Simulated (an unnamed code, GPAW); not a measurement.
# Polarisability and absorbance of two-dimensional HfZrBr2 (model structure), part 2 of 2

A sheet has no bulk dielectric constant, so the results for HfZrBr2 (model structure) are given per area. The structure is a model built here, which may or may not match a known phase. The cell is first relaxed with the unnamed code.

GPAW 26.7.0; DFT, RPBE, plane-wave PAW (GPAW data sets), scalar-relativistic, RPA, optical limit.

So far: Set-up; Relaxation.

### 3. Ground state

The self-consistent density comes first; it also tells whether there is a gap, which decides the occupations and the need for a Drude term.

This step: DFT, RPBE, plane-wave PAW (GPAW data sets), scalar-relativistic, ground state (GPAW 26.7.0).

The cell differs from the one that the last finished run ended in (c 36.483 → 22.341 Å).

File gs.py:

```python
from ase import Atoms
from ase.dft.bandgap import bandgap
from gpaw import GPAW, PW, FermiDirac

atoms = Atoms(['Hf', 'Zr', 'Br', 'Br'],
              cell=[[3.470738430634, 0.000000002893, 0.000000000000],
                    [-1.735369217823, 3.005747649374, 0.000000000000],
                    [0.000000000000, 0.000000000000, 22.341300550000]],
              scaled_positions=[[1.000000000000, 1.000000000000, 0.554058987500],
                                [0.333333333333, 0.666666666667, 0.444910981400],
                                [1.000000000000, 1.000000000000, 0.357379032000],
                                [0.333333333333, 0.666666666667, 0.642620968000]],
              pbc=[True, True, False])
atoms.calc = GPAW(mode=PW(450), xc='RPBE', kpts={'size': (7, 7, 1), 'gamma': True},
                  occupations=FermiDirac(0.05), maxiter=150, txt='gs.txt')
print('energy (eV)', atoms.get_potential_energy())
print('Fermi level (eV)', atoms.calc.get_fermi_level())
print('valence electrons', atoms.calc.get_number_of_electrons())
print('gap (eV)', bandgap(atoms.calc, output=None)[0])
print('direct gap (eV)', bandgap(atoms.calc, direct=True, output=None)[0])
atoms.calc.write('gs.gpw')
```

On the command line:

```bash
OMP_NUM_THREADS=1 python gs.py
```

Numbers of over 12 decimals in the logs are rounded to 6 here.

The program printed:

```text
__  _  _
 | _ |_)|_||  |
 |__||  | ||/\| - 26.7.0

Versions:
  Python: 3.12.14
  ASE:    3.29.0
  Numpy:  2.5.5
  Scipy:  1.18.1
  Libxc:  7.0.0

Input parameters:
  mode=PW(ecut=450.000000),
  kpts=MonkhorstPack(size=(7, 7, 1), gamma=True),
  maxiter=150,
  occupations=Occupations(name='fermi-dirac', width=0.05, fixmagmom=False),
  xc=XC(name='RPBE')

Diagonalizing LCAO Hamiltonian
Converting LCAO to pw mode

       Br

            Hf

       Zr

            Br

Atoms  # Å, Bohr magnetons
|   | symbol |         x |        y |         z |    initial magnetic moments |
| 0 |     Hf |  1.735369 | 3.005748 | 12.378398 | ( 0.0000,  0.0000,  0.0000) |
| 1 |     Zr | -0.000000 | 2.003832 |  9.939890 | ( 0.0000,  0.0000,  0.0000) |
| 2 |     Br |  1.735369 | 3.005748 |  7.984312 | ( 0.0000,  0.0000,  0.0000) |
| 3 |     Br | -0.000000 | 2.003832 | 14.356988 | ( 0.0000,  0.0000,  0.0000) |

Unit cell  # Å
| periodic |         x |        y |         z |   lengths |     angles |
|      yes |  3.470738 | 0.000000 |  0.000000 |  3.470738 |  90.000000 |
|      yes | -1.735369 | 3.005748 |  0.000000 |  3.470738 |  90.000000 |
|       no |  0.000000 | 0.000000 | 22.341301 | 22.341301 | 120.000000 |

Number of symmetries: 6
Symmetry operations  # r_c * U_cc + t_c -> r_c
|   | kind |            matrix            |
| 0 |  σ   |  1, 1, 0,  0,-1, 0,  0, 0, 1 |
| 1 |  E   |  1, 0, 0,  0, 1, 0,  0, 0, 1 |
| 2 |  C3  |  0, 1, 0, -1,-1, 0,  0, 0, 1 |
| 3 |  σ   |  0,-1, 0, -1, 0, 0,  0, 0, 1 |
| 4 |  σ   | -1, 0, 0,  1, 1, 0,  0, 0, 1 |
| 5 |  C3  | -1,-1, 0,  1, 0, 0,  0, 0, 1 |

BZ-sampling:
  Number of BZ points: 49
  Number of IBZ points: 8

  Monkhorst-Pack size: [7, 7, 1]
  Monkhorst-Pack shift: [0, 0, 0]

K-points  # in reciprocal-cell coordinates
|   |                                coordinates |     weight |
| 0 | (  0.00000000,   0.00000000,   0.00000000) | 0.02040816 |
| 1 | (  0.14285714,   0.00000000,   0.00000000) | 0.12244898 |
| 2 | (  0.28571429,  -0.14285714,   0.00000000) | 0.12244898 |
| 3 | (  0.28571429,   0.00000000,   0.00000000) | 0.12244898 |
| 4 | (  0.42857143,  -0.14285714,   0.00000000) | 0.24489796 |
| 5 | (  0.42857143,   0.00000000,   0.00000000) | 0.12244898 |
| 6 | (  0.42857143,   0.28571429,   0.00000000) | 0.12244898 |
| 7 | (  0.42857143,   0.42857143,   0.00000000) | 0.12244898 |

Plane wave coefficients: 5094
Cutoff: 450.000000 eV

Spin-components: 1 (collinear spins)
Bands:           27
Projectors:      22
Spin-degeneracy: 2
Datatype:        complex128

Parallelization:
  kpt:    1
  domain: 1
  band:   1

Density:
  Valence electrons: 38.0
  Components: 1
  Grid points: [ 18  18 112]
  Charge: 0.0  # |e|

Potential:
  Grid points: [ 18  18 112]

species:
  Hf:
    name:    Hafnium
    id:
    Z:       72.0
    valence: 12
    core:    60
    charge:  0.0  # [|e|]
    compensation charges:
      type: gauss
      rc: 0.41  # [Å]
      lmax: 2
    cutoffs:
      filter: 2.36  # [Å]
      core: 4.02  # [Å]
    projectors
    | kind |    occ | energy [eV] | rcut [Å] |
    |   5s |  2.000 |     -66.835 |    1.397 |
    |   6s |  2.000 |      -5.043 |    1.397 |
    |   5p |  6.000 |     -35.601 |    1.307 |
    |   6p |  0.000 |      -1.407 |    1.307 |
    |   5d |  2.000 |      -2.651 |    1.334 |
    |    d |        |      24.560 |    1.334 |

    Using partial waves for Hf as LCAO basis

  Zr:
    name:    Zirconium
    id:
    Z:       40.0
    valence: 12
    core:    28
    charge:  0.0  # [|e|]
    compensation charges:
      type: gauss
      rc: 0.40  # [Å]
      lmax: 2
    cutoffs:
      filter: 2.39  # [Å]
      core: 1.59  # [Å]
    projectors
    | kind |    occ | energy [eV] | rcut [Å] |
    |   4s |  2.000 |     -54.482 |    1.323 |
    |   5s |  2.000 |      -4.384 |    1.323 |
    |   4p |  6.000 |     -32.476 |    1.334 |
    |   5p |  0.000 |      -1.468 |    1.334 |
    |   4d |  2.000 |      -3.570 |    1.244 |
    |    d |        |      23.642 |    1.244 |

    Using partial waves for Zr as LCAO basis

  Br:
    name:    Bromine
    id:
    Z:       35.0
    valence: 7
    core:    28
    charge:  0.0  # [|e|]
    compensation charges:
      type: gauss
      rc: 0.35  # [Å]
      lmax: 2
    cutoffs:
      filter: 1.98  # [Å]
      core: 2.38  # [Å]
    projectors
    | kind |    occ | energy [eV] | rcut [Å] |
    |   4s |  2.000 |     -20.068 |    1.111 |
    |   4p |  5.000 |      -7.830 |    1.111 |
    |    s |        |       7.144 |    1.111 |
    |    p |        |      19.381 |    1.111 |
    |    d |        |       0.000 |    1.111 |

    Using partial waves for Br as LCAO basis

Reference energy: -649617.254802  # eV

eigensolver:
  PPCG
  Converge bands: occupied
  niter=2

density mixing:
  MSR1-Mixer
  Pratt-step length: 0.05
  Maximum mixing coefficient: 0.75
  Old densities: 10
  SVD Regularization: 0.005
  Good broyden scale: 1.0
  Trust region scale: 1.0
  Backstep threshold: 4.0
  History deletion threshold: 6.0
  Fourier metric: weight=20.0, sigma=0.015

occupation numbers:
  Fermi-Dirac:
    width: 0.0500  # eV

poisson solver:
  ecut: 3600.000000  # eV

xc functional:
  name: RPBE with 2 nearest neighbor stencil

convergence criteria:
- Maximum [total energy] change in last 3 cyles: 0.0005 eV / valence electron
- Maximum integral of absolute [dens]ity change: 0.0001 electrons / valence electron
- Maximum integral of absolute [eigenst]ate change: 4e-08 eV^2 / valence electron
maximum number of iterations: 150

SCF iterations
|iter     |      energy | eigst |  dens |
|iter:   1||  -21.616800 | -0.04 |       |
|iter:   2||  -21.026205 | -1.44 | -1.16 |
|iter:   3||  -20.705598 | -1.26 | -1.26 |
|iter:   4||  -20.424727 | -1.51 | -1.35 |
|iter:   5||  -20.372921 | -1.96 | -1.59 |
|iter:   6||  -20.379554 | -2.82 | -1.98 |
|iter:   7||  -20.381363c| -3.49 | -2.39 |
|iter:   8||  -20.380626c| -3.97 | -2.84 |
|iter:   9||  -20.380709c| -4.68 | -3.15 |
|iter:  10||  -20.380676c| -5.54 | -3.77 |
|iter:  11||  -20.380681c| -6.04 | -4.26c|
|iter:  12||  -20.380679c| -6.55 | -4.99c|
|iter:  13||  -20.380679c| -6.99 | -5.64c|
|iter:  14||  -20.380680c| -7.45c| -6.04c|

Converged in 14 steps
Energy contributions relative to reference atoms: (reference = -649617.254802)

Energy contributions:
  Kinetic:          17.399643
  Coulomb:         -18.856498
  Zero:             -0.292430
  External:          0.000000
  Xc:              -18.621117
  Entropy:          -0.020555
  Spinorbit:         0.000000
  ----------------------------
  Free energy:     -20.390957
  Extrapolated:    -20.380680

dipole moment: (34.682224, -20.023813, 0.012294)  # |e|*Ang

Fermi level: 0.920
Eigenvalues  # (at kpt = [0.000, 0.000, 0.000])
| band index |      eig [eV] | occ [0-2] |
|          0 |       -61.736 |     2.000 |
|        ... |               |           |
|         10 |        -5.706 |     2.000 |
|         11 |        -4.895 |     2.000 |
|         12 |        -2.071 |     2.000 |
|         13 |        -2.071 |     2.000 |
|         14 |        -1.957 |     2.000 |
|         15 |        -1.957 |     2.000 |
|         16 |        -1.925 |     2.000 |
|         17 |        -0.780 |     2.000 |
|         18 |         1.493 |     0.000 |
|         19 |         1.493 |     0.000 |
|         20 |         1.811 |     0.000 |
|         21 |         1.877 |     0.000 |
|         22 |         1.877 |     0.000 |
|         23 |         3.641 |     0.000 |
|         24 |         3.641 |     0.000 |
|         25 |         4.128 |     0.000 |
|         26 |         4.128 |     0.000 |

No gap
No difference between direct/indirect transitions
vacuum-level: 4.809  # V

--- standard output ---
energy (eV) -20.380680
Fermi level (eV) 0.919792
valence electrons 38.0
gap (eV) 0.0
direct gap (eV) 0.0
```

This step gave:

| Quantity | Value |
| --- | --- |
| energy | -20.38 eV |
| Fermi energy | 0.9198 eV |
| electrons | 38 |

There are states at the Fermi level within the smearing, so the occupations stay smeared and the carriers get a Drude term.

### 4. Bands for the response

The response needs many more empty bands than the density does.

This step: DFT, RPBE, plane-wave PAW (GPAW data sets), scalar-relativistic, bands at fixed density (GPAW 26.7.0).

File nscf.py:

```python
from ase.dft.bandgap import bandgap
from gpaw import GPAW, FermiDirac

calc = GPAW('gs.gpw').fixed_density(kpts={'size': (30, 30, 1), 'gamma': True}, nbands=68, convergence={'bands': 62},
                                    occupations=FermiDirac(0.05), txt='nscf.txt')
print('gap (eV)', bandgap(calc, output=None)[0])
print('direct gap (eV)', bandgap(calc, direct=True, output=None)[0])
print('top band over the Fermi level (eV)', min(calc.get_eigenvalues(kpt=k)[61] for k in range(len(calc.get_ibz_k_points()))) - calc.get_fermi_level())
calc.write('full.gpw', mode='all')
```

On the command line:

```bash
OMP_NUM_THREADS=1 python nscf.py
```

The program printed:

```text
Diagonalizing LCAO Hamiltonian
Converting LCAO to pw mode
convergence criteria:
- Maximum integral of absolute [eigenst]ate change: 4e-08 eV^2 / valence electron
maximum number of iterations: 150

SCF iterations
|iter     |      energy | eigst |  dens |
|iter:   1||             | +3.23 |       |
|iter:   2||             | +2.06 |       |
|iter:   3||             | +1.08 |       |
|iter:   4||             | +0.09 |       |
|iter:   5||             | -0.63 |       |
|iter:   6||             | -1.21 |       |
|iter:   7||             | -1.81 |       |
|iter:   8||             | -2.38 |       |
|iter:   9||             | -2.97 |       |
|iter:  10||             | -3.48 |       |
|iter:  11||             | -4.03 |       |
|iter:  12||             | -4.52 |       |
|iter:  13||             | -5.07 |       |
|iter:  14||             | -5.53 |       |
|iter:  15||             | -5.93 |       |
|iter:  16||             | -6.24 |       |
|iter:  17||             | -6.43 |       |
|iter:  18||             | -6.59 |       |
|iter:  19||             | -6.71 |       |
|iter:  20||             | -6.84 |       |
|iter:  21||             | -6.98 |       |
|iter:  22||             | -7.16 |       |
|iter:  23||             | -7.23 |       |
|iter:  24||             | -7.47c|       |
SCF steps: 24
  __  _  _
 | _ |_)|_||  |
 |__||  | ||/\| - 26.7.0

Versions:
  Python: 3.12.14
  ASE:    3.29.0
  Numpy:  2.5.5
  Scipy:  1.18.1
  Libxc:  7.0.0

Input parameters:
  mode=PW(ecut=450.000000),
  convergence={'bands': 62},
  gpts=array([ 18,  18, 112]),
  kpts=MonkhorstPack(size=(30, 30, 1), gamma=True),
  maxiter=150,
  nbands=68,
  occupations=Occupations(name='fermi-dirac', width=0.05, fixmagmom=False),
  parallel={},
  xc=XC(name='RPBE')

--- standard output ---
gap (eV) 0.0
direct gap (eV) 0.0
top band over the Fermi level (eV) 16.334565
```

### 5. Dielectric function, RPA

Local fields let the induced charge screen the field inside the cell, which as a rule lowers ε, most along directions where the density is uneven.

This step: DFT, RPBE, plane-wave PAW (GPAW data sets), scalar-relativistic, RPA, optical limit (GPAW 26.7.0).

File df.py:

```python
from gpaw.response.df import DielectricFunction

df = DielectricFunction('full.gpw', frequencies={'type': 'nonlinear', 'domega0': 0.03, 'omega2': 8},
                        ecut=30,
                        eta=0.1,
                        nbands=62,
                        truncation='2D',
                        rate=0.05,
                        txt='df.txt')
for direction in ['x', 'z']:
    df.get_polarizability(xc='RPA', direction=direction, filename=f'df_{direction}.csv')
```

On the command line:

```bash
OMP_NUM_THREADS=1 python df.py
```

The program printed:

```text
Using integrator: PointIntegrator
NonLinearFrequencyDescriptor(from 0.000 to 82.780 eV, 523 points)
Nonperiodic BCs:  [False False  True]
Using integrator: PointIntegrator
NonLinearFrequencyDescriptor(from 0.000 to 82.780 eV, 523 points)
Nonperiodic BCs:  [False False  True]
Using integrator: PointIntegrator

Calculating chi0 body with:
    Ground state adapter containing:
    Number of spins: 1
    Number of kpoints: 900
    Number of irreducible kpoints: 91
    Number of completely occupied states: 18
    Number of partially occupied states: 21

    Linear response parametrization:
    q_c: [0.0, 0.0, 0.0]
    Number of frequency points: 523
    Planewave cutoff: 30.0
    Number of bands: 62
    Number of planewaves: 97
    Broadening (eta): 0.1

Integrating chi0 body.

Symmetries of q_c:
    Direct symmetries (Uq -> q): 6
    Indirect symmetries (TUq -> q): 6
In total 12 allowed symmetries.

91 groups of equivalent kpoints. 89.888889% reduction.

Integral kind: spectral function

Calculating chi0 optical extensions with:
    Ground state adapter containing:
    Number of spins: 1
    Number of kpoints: 900
    Number of irreducible kpoints: 91
    Number of completely occupied states: 18
    Number of partially occupied states: 21

    Linear response parametrization:
    Number of frequency points: 523
    Planewave cutoff: 30.0
    Number of bands: 62
    Number of planewaves: 97
    Broadening (eta): 0.1
Integrating chi0 head and wings.

Symmetries of q_c:
    Direct symmetries (Uq -> q): 6
    Indirect symmetries (TUq -> q): 6
In total 12 allowed symmetries.

91 groups of equivalent kpoints. 89.888889% reduction.

Integral kind: spectral function wings

Calculating drude chi0 with:
    Number of frequency points:523
    Plasma frequency decay rate: 0.05 eV

    Ground state adapter containing:
    Number of spins: 1
    Number of kpoints: 900
    Number of irreducible kpoints: 91
    Number of completely occupied states: 18
    Number of partially occupied states: 21

Symmetries of q_c:
    Direct symmetries (Uq -> q): 6
    Indirect symmetries (TUq -> q): 6
In total 12 allowed symmetries.

91 groups of equivalent kpoints. 89.888889% reduction.

Integral kind: intraband
Plasma frequency:
[[1.58+0.j 0.  +0.j 0.  +0.j]
 [0.  +0.j 1.58+0.j 0.  +0.j]
 [0.  +0.j 0.  +0.j 0.02+0.j]]
```

This step gave:

- strongest absorbance peak: 4.372 eV
- peak absorbance: 15.73 %

Some rows of df_x.csv (energy; Re and Im without local fields; Re and Im with them):

```text
0.000000, 1801.063217, 0.000000, 1800.675197, 0.000000
0.460735, -6.551607, 10.570408, -6.891696, 10.559660
0.943989, 4.688711, 13.156343, 4.213928, 13.158075
1.451455, 4.805249, 8.856727, 4.484641, 8.693691
1.984998, -2.375212, 9.699473, -2.261591, 9.742602
2.546682, -0.559099, 3.987367, -1.101617, 3.953804
3.138794, 1.684603, 2.654770, 1.258269, 2.419985
3.763875, 3.026885, 4.033589, 2.464702, 3.645687
4.424758, -0.513264, 5.504401, 0.268888, 6.493417
5.124608, 0.673587, 2.834135, 0.259169, 2.966457
5.866977, 1.111674, 3.687440, 0.694386, 3.605390
6.655862, 0.263984, 3.329861, -0.391739, 3.250300
7.495775, -0.278192, 3.566957, -0.763556, 3.069534
8.391833, -0.496855, 3.566054, -0.413386, 2.843208
9.349861, -0.442227, 2.288838, -0.656826, 1.967474
10.376517, -0.734390, 2.966448, -0.578383, 2.194648
11.479449, -0.781664, 2.148611, -0.721168, 1.523479
12.667487, -1.452602, 1.950300, -0.868880, 1.533635
13.950874, -1.467140, 1.425838, -0.813191, 1.275511
15.341572, -1.270746, 0.841467, -0.846867, 0.896367
```

The absorbance of the free sheet, E ∥ x has structure finer than the step of the table below, so its rows give means over 1 eV, whole bins alone (the curve runs from 0.305 to 16.2 eV). Peaks (eV: height): 1.8: 12.7, 4.4: 15.7, 6.4: 13.6, 7.1: 13.9, 8.5: 13.3, 10.5: 13.1.

Table of absorbance of the free sheet, E ∥ x by photon energy; means over each step:

| photon energy (eV) | absorbance of the free sheet, E ∥ x (%) |
| --- | --- |
| 1 | 6.03 |
| 2 | 9.66 |
| 3 | 5.34 |
| 4 | 10.5 |
| 5 | 10.1 |
| 6 | 12.4 |
| 7 | 12.8 |
| 8 | 11.7 |
| 9 | 11.1 |
| 10 | 11.5 |
| 11 | 10.9 |
| 12 | 10.7 |
| 13 | 10.3 |
| 14 | 10.1 |
| 15 | 7.98 |

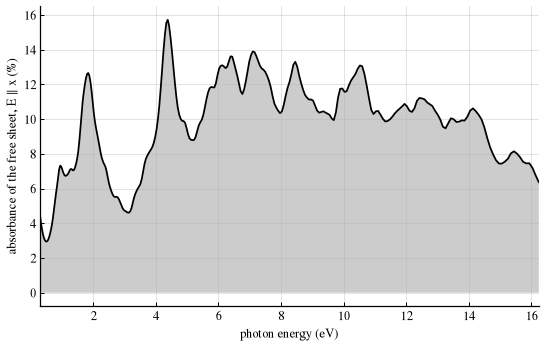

Absorbance of the free sheet, E ∥ x against photon energy.

The Im polarisability per area has structure finer than the step of the table below, so its rows give means over 1 eV, whole bins alone (the curve runs from 0.305 to 16.2 eV). Peaks (eV: height): E ∥ x 0.9: 13.2, 1.8: 12.6, 4.4: 6.75.

Table of Im polarisability per area by photon energy; means over each step:

| photon energy (eV) | E ∥ x (Å) | E ∥ z (Å) |
| --- | --- | --- |
| 1 | 10.2 | 0.00271 |
| 2 | 8.81 | 0.00639 |
| 3 | 2.99 | 0.0129 |
| 4 | 4.60 | 0.0216 |
| 5 | 3.57 | 0.0454 |
| 6 | 3.72 | 0.0520 |
| 7 | 3.32 | 0.0787 |
| 8 | 2.61 | 0.0717 |
| 9 | 2.20 | 0.148 |
| 10 | 2.05 | 0.234 |
| 11 | 1.77 | 0.255 |
| 12 | 1.57 | 0.251 |
| 13 | 1.40 | 0.292 |
| 14 | 1.27 | 0.419 |
| 15 | 0.913 | 0.563 |

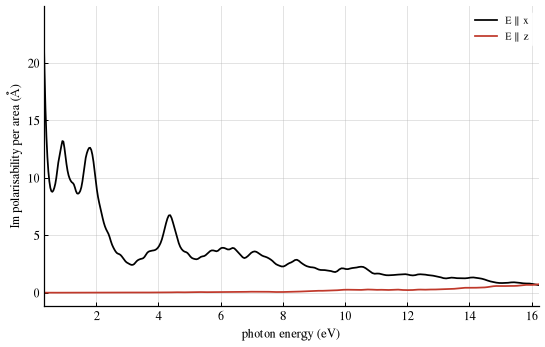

Im polarisability per area against photon energy.

Table of Re polarisability per area by photon energy:

| photon energy (eV) | E ∥ x (Å) | E ∥ z (Å) |
| --- | --- | --- |
| 1 | 3.12 | 0.600 |
| 2 | -2.30 | 0.607 |
| 3 | 0.614 | 0.625 |
| 4 | 2.92 | 0.638 |
| 5 | -0.0858 | 0.665 |
| 6 | 0.659 | 0.673 |
| 7 | 0.0211 | 0.692 |
| 8 | -0.450 | 0.730 |
| 9 | -0.796 | 0.799 |
| 10 | -0.497 | 0.787 |
| 11 | -0.895 | 0.738 |
| 12 | -0.761 | 0.776 |
| 13 | -0.935 | 0.866 |
| 14 | -0.831 | 0.909 |
| 15 | -0.937 | 0.918 |
| 16 | -0.937 | 0.945 |

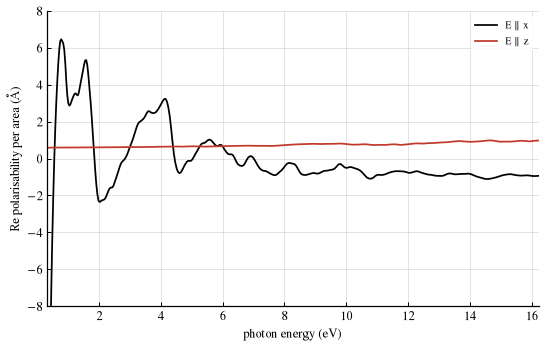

Re polarisability per area against photon energy.

### 6. Outcome

* strongest absorbance peak: 4.37 eV
* peak absorbance: 15.7 %

**Reading.** At this level (RPBE, RPA) the HfZrBr2 sheet is metallic or nearly so and absorbs 7.9 % of green light at normal incidence. In the base run the highest peak of the absorbance, the carriers’ rise at the lowest energies apart, is 15.7 % of normally incident light, at 4.37 eV (E ∥ x, up to 16 eV). The carriers' damping of 0.05 eV is typed, not computed; it shapes the response at the lowest energies. The run has no spin polarisation; magnetic order or correlation, untested here, could change the spectrum. Spin-orbit coupling is left out although heavy atoms are present. The sum runs over mesh points, so small or evenly spaced maxima can still be ripples of the mesh. The curves end at 16 eV, about where the summed bands run out. GPAW gives the polarisability directly, with the Coulomb interaction cut off across the sheet. In this version of GPAW the matrix elements of the optical limit are incomplete, which can lower ε − 1 by up to a tenth where first-row anions or d states rule, and shift it by more in d metals. GPAW's carrier term has the form −ωp²/(ω + i·rate)², which damps like twice the rate and fails at low energy, so the curves leave the lowest energies out.

[Machine, clock and banner lines and Python warnings are left out of the logs.]

[Logs are printed without paths, hosts, clocks, repeated set-up lines and the standing remarks that a program may print on its own settings, such as how far it seeks lower states.]

[Hosts, paths, dates, database ids (printed as entryN), source tags and the programs' standing remarks are cut or masked in the printed files.]
